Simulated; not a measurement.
# ZrCl+ (singlet): PBE, r2SCAN, PBE0, B3LYP, wB97M-V, B2PLYP, RPA-PBE over vertical gaps between states, def2-SVP

How well do these functionals follow the top wave-function level for ZrCl+ (singlet) over vertical gaps between states?

Program: an electronic-structure code, Gaussian basis. Level of theory: def2-SVP, all electrons in the functionals, frozen cores in the correlation of double hybrids and RPA. These are calculated values, not measurements.

Plan: PBE, r2SCAN, PBE0, B3LYP, wB97M-V, B2PLYP, RPA-PBE, at charge 1, singlet; charge 1, triplet.

9 further runs of the same task are left out: 6 for a known fault of the program, 3 set aside as unsound or not needed.

### 1 The geometry

The geometry is a PBE0/def2-TZVP stationary point (not a proven minimum). No spin-orbit coupling is included. Elements past krypton take def2 core potentials.

2 atoms, charge 1, spin multiplicity 1.

Atoms are counted from 1 here; the program's logs count them from 0.

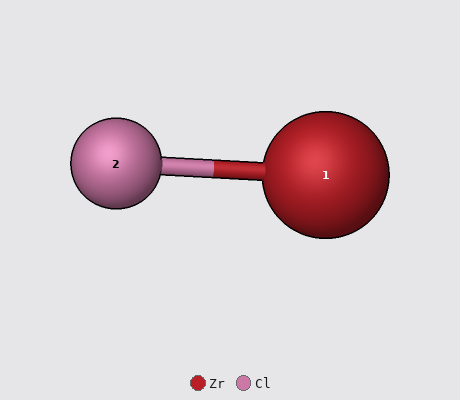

The structure; zirconium red, chlorine pink; atoms are numbered from 1 in the order of the file.

Coordinates:

```xyz
2
charge 1, multiplicity 1
Zr    0.0000    0.0000    0.0000
Cl    0.0000    0.0000    2.2514
```

No dispersion term is added; wB97M-V holds VV10 nonlocal correlation. B3LYP takes the VWN-RPA correlation.

The geometry shown and the zero of energy belong to the point charge 1, singlet. The yardstick, UCCSD(T), and other wave-function levels (R restricted, U unrestricted, valence and pair active spaces) come from earlier runs.

### 2 PBE, charge 1, singlet

Input file in.yaml:

```yaml
crystal:
  periodic: [false, false, false]
  atoms:
    - {symbol: Zr, position_ang: [0.000000, 0.000000, 0.000000]}
    - {symbol: Cl, position_ang: [0.000000, 0.000000, 2.251400]}
basis:
  gaussian: {orbitals: def2-SVP}
total_charge: 1
magnetization: {spin_polarized: true, initial_magnetization: 0}
hamiltonian: {xc: {name: PBE}}
output: {orbitals: {seedname: orbitals}}
```

Command:

```console
> dft run in.yaml --threads 1 --pin off --events-out ev --progress --plain --max-ram 4096MiB --backend cpu
```

What it wrote:

```text
Functional definition: PBE
  name "PBE"
  cite "Perdew, Burke & Ernzerhof, Phys. Rev. Lett. 77, 3865 (1996) doi:10.1103/PhysRevLett.77.3865"
  parent pbe
  parameter kappa = 0.804
  parameter beta = 0.06672455060314922
  exchange = pbe_x(kappa = kappa, mu = beta*pi^2/3)
  correlation = pbe_c(beta = beta)
473 factors; their error is unknown
mean field evaluation 1: about -13776.4115 eV, gradient 3.5e1 eV
mean field evaluation 2: about -13600.3955 eV, gradient 1.2e2 eV
mean field evaluation 4: about -13777.5042 eV, gradient 3.6e1 eV
mean field evaluation 8: about -13785.0047 eV, gradient 4.1e0 eV
mean field evaluation 16: about -13785.1284 eV, gradient 4.3e-2 eV
mean field evaluation 32: about -13783.5827 eV, gradient 1.0e-4 eV
mean field evaluation 64: about -13784.9160 eV, gradient 4.8e0 eV
mean field evaluation 96: about -13785.6140 eV, gradient 5.7e-6 eV
mean field evaluation 128: about -13785.7656 eV, gradient 9.1e-1 eV
mean field evaluation 160: about -13783.7534 eV, gradient 1.2e0 eV
mean field evaluation 192: about -13785.1603 eV, gradient 1.3e-1 eV
mean field -13786.03512267 eV, -506.6274462479 hartree, gradient 2.1e-5 eV, S^2 0.997272; 12 other end points of the search recorded, 0 dependent functions left out
reference -13786.03517372 eV, -506.6274481239 hartree; 14, 14 occupied and 35, 35 virtual orbitals, 473 factors
Total energy: -13786.03517372 eV, -506.6274481239 hartree
```

Run time: 17 s. Hardware: 1 thread of AMD EPYC 7R13, shared host.

From the report: ⟨S²⟩ of the determinant 0.997 (pure singlet: 0.00). The determinant is far from a pure spin state, so its energy mixes those of several spin states (harmless only where they are near-degenerate, as at dissociation).

### 3 PBE, charge 1, triplet

Changes to in.yaml since step 2:

```diff
@@ -8,3 +8,3 @@
 total_charge: 1
-magnetization: {spin_polarized: true, initial_magnetization: 0}
+magnetization: {spin_polarized: true, initial_magnetization: 2}
 hamiltonian: {xc: {name: PBE}}
```

Same command.

What it wrote (excerpt; [...] marks lines left out):

```text
Functional definition: PBE
  name "PBE"
  cite "Perdew, Burke & Ernzerhof, Phys. Rev. Lett. 77, 3865 (1996) doi:10.1103/PhysRevLett.77.3865"
  parent pbe
[...]
473 factors; their error is unknown
[...]
mean field -13786.22308206 eV, -506.6343536280 hartree, gradient 1.1e-5 eV, S^2 2.006425; 15 other end points of the search recorded, 0 dependent functions left out
reference -13786.22313422 eV, -506.6343555451 hartree; 15, 13 occupied and 34, 36 virtual orbitals, 473 factors
Total energy: -13786.22313422 eV, -506.6343555451 hartree
```

Run time: 12 s. Hardware: 1 thread of AMD EPYC 7R13, shared host.

From the report: ⟨S²⟩ of the determinant 2.006 (pure triplet: 2.00).

From charge 1, singlet: -4.3 kcal/mol.

### 4 r2SCAN, charge 1, singlet

Input file in.yaml:

```yaml
crystal:
  periodic: [false, false, false]
  atoms:
    - {symbol: Zr, position_ang: [0.000000, 0.000000, 0.000000]}
    - {symbol: Cl, position_ang: [0.000000, 0.000000, 2.251400]}
basis:
  gaussian: {orbitals: def2-SVP}
total_charge: 1
magnetization: {spin_polarized: true, initial_magnetization: 0}
hamiltonian: {xc: {name: r2SCAN}}
```

Same command.

What it wrote (excerpt; [...] marks lines left out):

```text
Functional definition: r2SCAN
  name "r2SCAN"
  cite "Furness, Kaplan, Ning, Perdew & Sun, J. Phys. Chem. Lett. 11, 8208 (2020) doi:10.1021/acs.jpclett.0c02405"
  cite "Furness, Kaplan, Ning, Perdew & Sun, J. Phys. Chem. Lett. 11, 9248 (2020) doi:10.1021/acs.jpclett.0c03077"
  parent r2scan
[...]
473 factors; their error is unknown
[...]
mean field -13790.76533147 eV, -506.8012782152 hartree, gradient 1.6e-5 eV, S^2 1.001859; 11 other end points of the search recorded, 0 dependent functions left out
reference -13790.76535824 eV, -506.8012791989 hartree; 14, 14 occupied and 35, 35 virtual orbitals, 473 factors
Total energy: -13790.76535824 eV, -506.8012791989 hartree
```

Wall time 34 s (1 thread of AMD EPYC 7R13, shared host).

From the report: ⟨S²⟩ of the determinant 1.002 (pure singlet: 0.00). The determinant is far from a pure spin state, so its energy mixes those of several spin states (harmless only where they are near-degenerate, as at dissociation).

### 5 r2SCAN, charge 1, triplet

Changes to in.yaml since step 4:

```diff
@@ -8,3 +8,4 @@
 total_charge: 1
-magnetization: {spin_polarized: true, initial_magnetization: 0}
+magnetization: {spin_polarized: true, initial_magnetization: 2}
 hamiltonian: {xc: {name: r2SCAN}}
+output: {forces: true}
```

The command is unchanged.

What it wrote (excerpt; [...] marks lines left out):

```text
Functional definition: r2SCAN
  name "r2SCAN"
  cite "Furness, Kaplan, Ning, Perdew & Sun, J. Phys. Chem. Lett. 11, 8208 (2020) doi:10.1021/acs.jpclett.0c02405"
  cite "Furness, Kaplan, Ning, Perdew & Sun, J. Phys. Chem. Lett. 11, 9248 (2020) doi:10.1021/acs.jpclett.0c03077"
  parent r2scan
[...]
473 factors; their error is unknown
[...]
mean field -13790.99211631 eV, -506.8096124043 hartree, gradient 3.8e-6 eV, S^2 2.008870; 16 other end points of the search recorded, 0 dependent functions left out
[...]
reference -13790.99214488 eV, -506.8096134540 hartree; 15, 13 occupied and 34, 36 virtual orbitals, 473 factors
Total energy: -13790.99214488 eV, -506.8096134540 hartree
Atom 0 at     0.000000     0.000000     0.000000 Å, force     0.000000     0.000000     0.132651 eV/Å
Atom 1 at     0.000000     0.000000     2.251400 Å, force    -0.000000     0.000000    -0.132651 eV/Å
Dipole moment:    -0.000000     0.000000    -1.176637 e Å
```

Wall time 49 s (1 thread of AMD EPYC 7R13, shared host).

From the report: ⟨S²⟩ of the determinant 2.009 (pure triplet: 2.00).

From charge 1, singlet: -5.2 kcal/mol.

### 6 PBE0, charge 1, singlet

Changes to in.yaml since step 5:

```diff
@@ -8,4 +8,4 @@
 total_charge: 1
-magnetization: {spin_polarized: true, initial_magnetization: 2}
-hamiltonian: {xc: {name: r2SCAN}}
-output: {forces: true}
+magnetization: {spin_polarized: true, initial_magnetization: 0}
+hamiltonian: {xc: {name: PBE0}}
+output: {orbitals: {seedname: orbitals}}
```

Launched as before.

What it wrote (excerpt; [...] marks lines left out):

```text
Functional definition: PBE0
  name "PBE0"
  cite "Adamo & Barone, J. Chem. Phys. 110, 6158 (1999) doi:10.1063/1.478522"
  cite "Perdew, Burke & Ernzerhof, Phys. Rev. Lett. 77, 3865 (1996) doi:10.1103/PhysRevLett.77.3865"
  parent pbe
[...]
488 factors; integrals over basis functions are off by at most 1.2e-3 eV
[...]
mean field -13786.46530285 eV, -506.6432550780 hartree, gradient 3.1e-6 eV, S^2 1.001902; 12 other end points of the search recorded, 0 dependent functions left out
reference -13786.46534234 eV, -506.6432565293 hartree; 14, 14 occupied and 35, 35 virtual orbitals, 488 factors
Total energy: -13786.46534234 eV, -506.6432565293 hartree
```

Wall time 12 s (1 thread of AMD EPYC 7R13, shared host).

From the report: ⟨S²⟩ of the determinant 1.002 (pure singlet: 0.00). The determinant is far from a pure spin state, so its energy mixes those of several spin states (harmless only where they are near-degenerate, as at dissociation).

### 7 PBE0, charge 1, triplet

Changes to in.yaml since step 6:

```diff
@@ -8,4 +8,4 @@
 total_charge: 1
-magnetization: {spin_polarized: true, initial_magnetization: 0}
+magnetization: {spin_polarized: true, initial_magnetization: 2}
 hamiltonian: {xc: {name: PBE0}}
-output: {orbitals: {seedname: orbitals}}
+output: {forces: true, orbitals: {seedname: orbitals}}
```

Launched as before.

What it wrote (excerpt; [...] marks lines left out):

```text
Functional definition: PBE0
  name "PBE0"
  cite "Adamo & Barone, J. Chem. Phys. 110, 6158 (1999) doi:10.1063/1.478522"
  cite "Perdew, Burke & Ernzerhof, Phys. Rev. Lett. 77, 3865 (1996) doi:10.1103/PhysRevLett.77.3865"
  parent pbe
[...]
488 factors; integrals over basis functions are off by at most 1.2e-3 eV
[...]
mean field -13786.69408495 eV, -506.6516626650 hartree, gradient 1.2e-6 eV, S^2 2.006305; 6 other end points of the search recorded, 0 dependent functions left out
[...]
reference -13786.69412509 eV, -506.6516641402 hartree; 15, 13 occupied and 34, 36 virtual orbitals, 488 factors
Total energy: -13786.69412509 eV, -506.6516641402 hartree
Atom 0 at     0.000000     0.000000     0.000000 Å, force     0.000000    -0.000000     0.287424 eV/Å
Atom 1 at     0.000000     0.000000     2.251400 Å, force    -0.000000     0.000000    -0.287424 eV/Å
Dipole moment:    -0.000000     0.000000    -1.216542 e Å
```

Wall time 9.5 s (1 thread of AMD EPYC 7R13, shared host).

From the report: ⟨S²⟩ of the determinant 2.006 (pure triplet: 2.00).

From charge 1, singlet: -5.3 kcal/mol.

### 8 B3LYP, charge 1, singlet

Input file in.yaml:

```yaml
crystal:
  periodic: [false, false, false]
  atoms:
    - {symbol: Zr, position_ang: [0.000000, 0.000000, 0.000000]}
    - {symbol: Cl, position_ang: [0.000000, 0.000000, 2.251400]}
basis:
  gaussian: {orbitals: def2-SVP}
total_charge: 1
magnetization: {spin_polarized: true, initial_magnetization: 0}
hamiltonian: {xc: {name: B3LYP}}
```

Same command.

What it wrote (excerpt; [...] marks lines left out):

```text
Functional definition: B3LYP
  name "B3LYP"
  cite "Stephens, Devlin, Chabalowski & Frisch, J. Phys. Chem. 98, 11623 (1994) doi:10.1021/j100096a001"
  cite "Becke, Phys. Rev. A 38, 3098 (1988) doi:10.1103/PhysRevA.38.3098"
  cite "Lee, Yang & Parr, Phys. Rev. B 37, 785 (1988) doi:10.1103/PhysRevB.37.785"
  cite "Vosko, Wilk & Nusair, Can. J. Phys. 58, 1200 (1980) doi:10.1139/p80-159"
[...]
488 factors; integrals over basis functions are off by at most 1.2e-3 eV
[...]
mean field -13791.71626995 eV, -506.8362245597 hartree, gradient 1.2e-5 eV, S^2 0.999817; 11 other end points of the search recorded, 0 dependent functions left out
reference -13791.71648685 eV, -506.8362325306 hartree; 14, 14 occupied and 35, 35 virtual orbitals, 488 factors
Total energy: -13791.71648685 eV, -506.8362325306 hartree
```

Run time: 9 s. Hardware: 1 thread of AMD EPYC 7R13, shared host.

From the report: ⟨S²⟩ of the determinant 1.000 (pure singlet: 0.00). The determinant is far from a pure spin state, so its energy mixes those of several spin states (harmless only where they are near-degenerate, as at dissociation).

### 9 B3LYP, charge 1, triplet

Changes to in.yaml since step 8:

```diff
@@ -8,3 +8,3 @@
 total_charge: 1
-magnetization: {spin_polarized: true, initial_magnetization: 0}
+magnetization: {spin_polarized: true, initial_magnetization: 2}
 hamiltonian: {xc: {name: B3LYP}}
```

The command is unchanged.

What it wrote (excerpt; [...] marks lines left out):

```text
Functional definition: B3LYP
  name "B3LYP"
  cite "Stephens, Devlin, Chabalowski & Frisch, J. Phys. Chem. 98, 11623 (1994) doi:10.1021/j100096a001"
  cite "Becke, Phys. Rev. A 38, 3098 (1988) doi:10.1103/PhysRevA.38.3098"
  cite "Lee, Yang & Parr, Phys. Rev. B 37, 785 (1988) doi:10.1103/PhysRevB.37.785"
  cite "Vosko, Wilk & Nusair, Can. J. Phys. 58, 1200 (1980) doi:10.1139/p80-159"
[...]
488 factors; integrals over basis functions are off by at most 1.2e-3 eV
[...]
mean field -13791.89230557 eV, -506.8426937492 hartree, gradient 8.2e-6 eV, S^2 2.003650; 6 other end points of the search recorded, 0 dependent functions left out
reference -13791.89252196 eV, -506.8427017016 hartree; 15, 13 occupied and 34, 36 virtual orbitals, 488 factors
Total energy: -13791.89252196 eV, -506.8427017016 hartree
```

It took 6.5 s on 1 thread of AMD EPYC 7R13, shared host.

From the report: ⟨S²⟩ of the determinant 2.004 (pure triplet: 2.00).

From charge 1, singlet: -4.1 kcal/mol.

(Part 1 of 2 ends here.)
